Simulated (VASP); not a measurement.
# Infrared spectrum of GaP from first principles

GaP, cubic, space group F4̄3m (No. 216), with a = 5.503 Å. The modes were computed with PBE in VASP (10 × 10 × 10 k-points), at the computed lattice constants. Each line is drawn with a width of 10 cm⁻¹, chosen for the plot; the lines are those of transverse modes, and the longitudinal ones of polar modes lie higher.

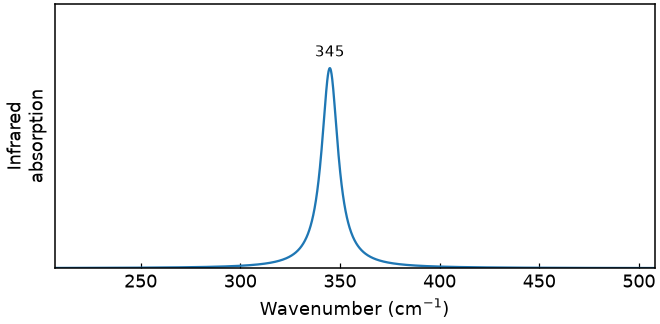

With two atoms in the primitive cell there are 3 optical modes. The two transverse ones lie at 344.9 cm⁻¹; the longitudinal one is lifted by its electric field.

The run (VASP, DFPT phonons and dielectric response, PBE, GaP, 2 atoms, k-mesh 10×10×10, cutoff 450 eV) took 3.2 min on 4 MPI ranks of Intel Xeon Platinum 8259CL at 2.50GHz (Skylake/Cascade Lake), shared host.
